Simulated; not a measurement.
# Neighbours in Rb₃SiF₇, shell by shell

Rb₃SiF₇, tetragonal, space group P4/mbm (No. 127), with a = 8.128 Å and c = 5.905 Å. Cell and atoms were relaxed with PBE.

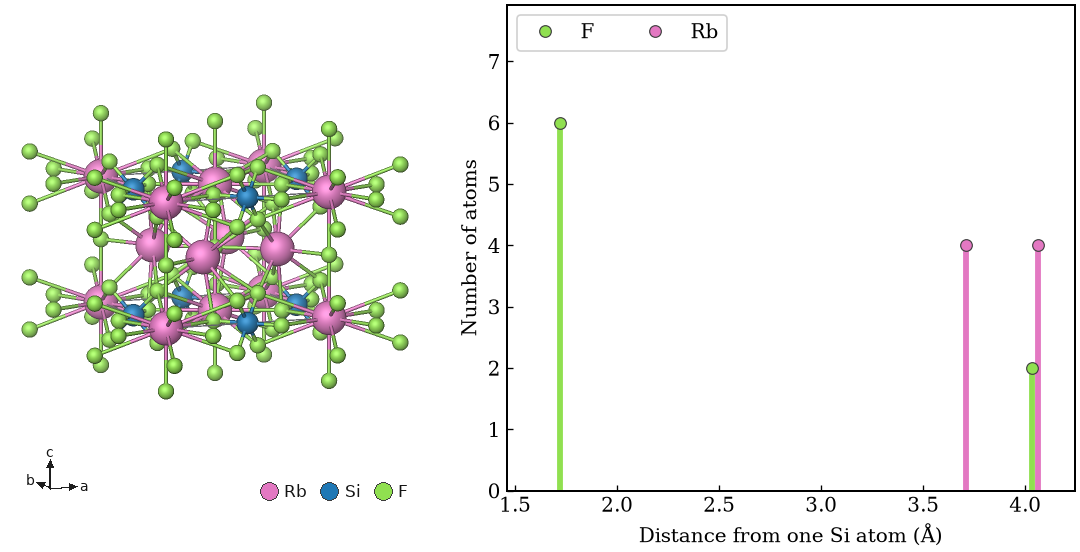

Counting outward from one Si, the atoms come in shells: 6 F at 1.72 Å, 4 Rb at 3.71 Å, 2 F at 4.03 Å and 4 Rb at 4.06 Å. A pair distribution function has its peaks at these distances, each broadened by the atoms' motion.

| distance (Å) | element | atoms |
| --- | --- | --- |
| 1.718 | F | 6 |
| 3.709 | Rb | 4 |
| 4.032 | F | 2 |
| 4.064 | Rb | 4 |

The structure is taken as given: this run doesn't tell whether it is the form that the compound takes at room conditions.

Run time: 1.8 min on 4 threads of AMD EPYC 7R13 (Zen 3), shared host (cell relaxation, PBE, Rb3SiF7, 22 atoms, k-mesh 4×4×5, cutoff 420 eV).
